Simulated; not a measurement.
# Magnetic order in a calculation of MnC₄N₆

MnC₄N₆, orthorhombic, space group Pnnm (No. 58). Collinear spins, PBEsol+U. Arrows show the moments; their direction in space is only a way to draw them. Other atoms are drawn small. Thin lines mark a cell that repeats in the calculation.

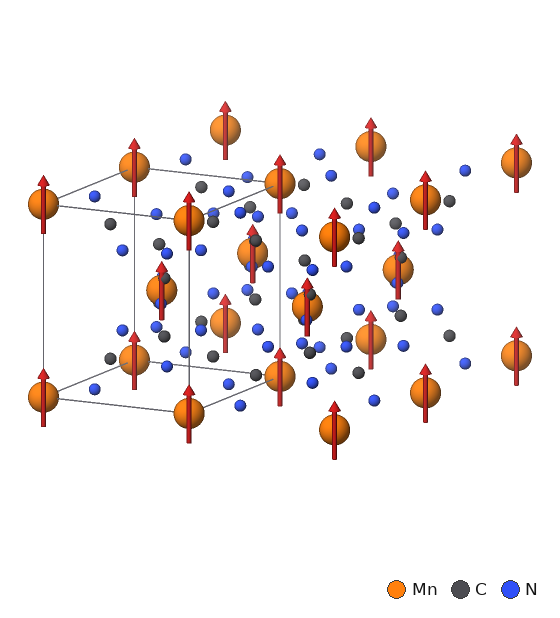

The Mn atoms carry 4.19 μB each, as the program attributes them to the atoms. All Mn moments point the same way: the order is ferromagnetic. Whether this order is the lowest in energy takes runs of other orders to tell.

Measured cost: 16 s on 16 threads of Arm Neoverse V2, shared host (SCF, PBEsol+U, spin-polarised, MnC4N6, 22 atoms, k-mesh 6×4×4, cutoff 420 eV).
